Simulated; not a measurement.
# AlBH2 (singlet): inputs that go wrong at distance B1–H3 = 3.255 Å

2 inputs are run for AlBH2 (singlet) as typed; the log has to tell whether the result can be used and what must change.

Program: an electronic-structure code, Gaussian basis. Level of theory: the settings change from run to run. These are calculated values, not measurements.

12 further runs of the same task are left out: 7 that didn't finish, 5 set aside as unsound or not needed.

**1. The geometry**

The geometry derives from a PBE0/def2-TZVP stationary point (not a proven minimum). One bond is set to the value named and the two fragments are kept rigid.

4 atoms, charge 0, spin multiplicity 1.

Atoms are counted from 1 here; the program's logs count them from 0.

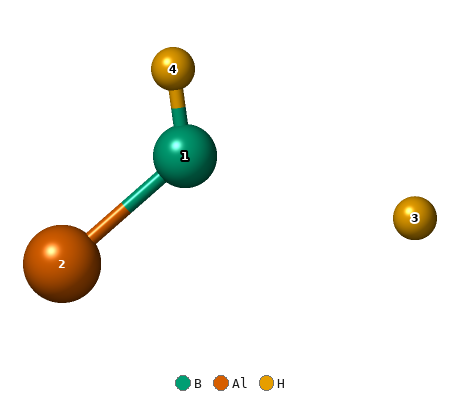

The geometry (boron teal, aluminium orange, hydrogen amber); atoms are numbered from 1 in the order of the file.

**2. Input 1**

The input, in.yaml:

```yaml
crystal:
  periodic: [false, false, false]
  atoms:
    - {symbol: B, position_ang: [0.000000, -0.043234, 1.456107]}
    - {symbol: Al, position_ang: [0.000000, -0.043234, -0.784344]}
    - {symbol: H, position_ang: [0.000000, 2.669257, 3.255390]}
    - {symbol: H, position_ang: [0.000000, -1.048214, 2.122743]}
basis:
  gaussian: {orbitals: cc-pVDZ}
correlation: {method: fic_mrcisd_q, electrons: all, active_space: {window: {electrons: 2, orbitals: 2}, states: [{multiplicity: 1, irrep: Sigma, weights: [1]}]}}
```

On the command line:

```
dft run in.yaml --threads 1 --pin off --events-out ev --progress --plain --max-ram 2393MiB
```

The log of the run:

```text
Functional definition: HF
  name "HF"
  cite "Fock, Z. Phys. 61, 126 (1930) doi:10.1007/BF01340294"
  parent pbe
  exchange = exact_x
  correlation = 0
the irreps are read with x along [0.000, 1.000, 0.000], y along [0.000, 0.000, 1.000] and z along [1.000, 0.000, 0.000] of the geometry given
755 factors; integrals over basis functions are off by at most 2.3e-7 eV
mean field evaluation 1: about -7275.2335 eV, gradient 1.6e1 eV
mean field evaluation 2: about -7275.2341 eV, gradient 1.6e1 eV
mean field evaluation 4: about -7277.9574 eV, gradient 3.7e0 eV
mean field evaluation 8: about -7278.2136 eV, gradient 2.1e-1 eV
mean field evaluation 16: about -7270.4782 eV, gradient 1.2e1 eV
mean field evaluation 32: about -7278.2144 eV, gradient 7.5e-4 eV
mean field evaluation 64: about -7276.0411 eV, gradient 2.0e0 eV
mean field -7278.21443928 eV, -267.4694472927 hartree, gradient 2.6e-6 eV, S^2 0.000000; 5 other end points of the search recorded, 0 dependent functions left out; unrestricted orbitals would lower it
reference -7278.21443928 eV, -267.4694472927 hartree; 10, 10 occupied and 32, 32 virtual orbitals, 755 factors
Error: the irrep Sigma is not accepted for these orbitals, which take A', A'', or 1 to 2
```

Wall time 0.6 s (1 thread of Arm Neoverse V1, shared host).

What is wrong: The run stopped with an error. The symmetry label isn't in the molecule's group. Cure: name an irrep that the log lists.

**3. Input 2**

The input, in.yaml:

```yaml
crystal:
  periodic: [false, false, false]
  atoms:
    - {symbol: B, position_ang: [0.050000, 0.256766, -0.734344]}
    - {symbol: Al, position_ang: [0.000000, -0.043234, -0.784344]}
    - {symbol: H, position_ang: [0.000000, 2.669257, 3.255390]}
    - {symbol: H, position_ang: [0.000000, -1.048214, 2.122743]}
basis:
  gaussian: {orbitals: cc-pVDZ}
magnetization: {spin_polarized: true, initial_magnetization: 0}
hamiltonian: {xc: {name: B3LYP}}
correlation: {method: ccsdt, electrons: outside_noble_gas, diis_vectors: 12}
scf: {lower_state_search: full}
```

Same command.

The log of the run, shortened:

```text
Functional definition: B3LYP
  name "B3LYP"
  cite "Stephens, Devlin, Chabalowski & Frisch, J. Phys. Chem. 98, 11623 (1994) doi:10.1021/j100096a001"
  cite "Becke, Phys. Rev. A 38, 3098 (1988) doi:10.1103/PhysRevA.38.3098"
  cite "Lee, Yang & Parr, Phys. Rev. B 37, 785 (1988) doi:10.1103/PhysRevB.37.785"
  cite "Vosko, Wilk & Nusair, Can. J. Phys. 58, 1200 (1980) doi:10.1139/p80-159"
[...]
700 factors; integrals over basis functions are off by at most 1.7e-7 eV
[...]
a density is far from that of the atoms, so the factors are made again for it
772 factors; integrals over basis functions are off by at most 2.0e-7 eV
[...]
mean field -6482.05110728 eV, -238.2109845006 hartree, gradient 2.1e-6 eV, S^2 1.893015; 15 other end points of the search recorded, 0 dependent functions left out
6 core orbitals not correlated: weight in the atoms' cores, before any rotation towards them, 0.614 or more for the frozen orbitals, at most 0.122 for the correlated occupied ones
reference -6457.14334648 eV, -237.2956411742 hartree; 4, 4 occupied and 32, 32 virtual orbitals, 772 factors
second order -1.83284864 eV of doubles, -0.18288838 eV of singles
cycle   1  -2.32811744 eV  change   -3.1e-1 eV  update   4.4e-2
[...]
cycle  45  -2.51206850 eV  change   -1.4e-7 eV  update   3.0e-7
Total energy: -6459.65541498 eV, -237.3879579890 hartree
```

Wall time 49 s (1 thread of Arm Neoverse V1, shared host).

Diagnosis: The run converged, which proves nothing about the input. One atom lies on top of another. The shortest distance is 0.31 Å, against 1.21 Å in the geometry of step 1. Its energy belongs to another geometry. Cure: restore its position.

**4. How the runs ended**

```csv
input,level,ended,cause,time
1,"MRCISD+Q(2,2)/cc-pVDZ",stopped by an error,the symmetry label isn't in the molecule's group,0.6 s
2,CCSDT/cc-pVDZ,converged,one atom lies on top of another,49 s
```

1 stopped by an error, 1 converged. The input that converges on a wrong geometry or spin is the dangerous one: no error points at it, so geometry and ⟨S²⟩ have to be checked.
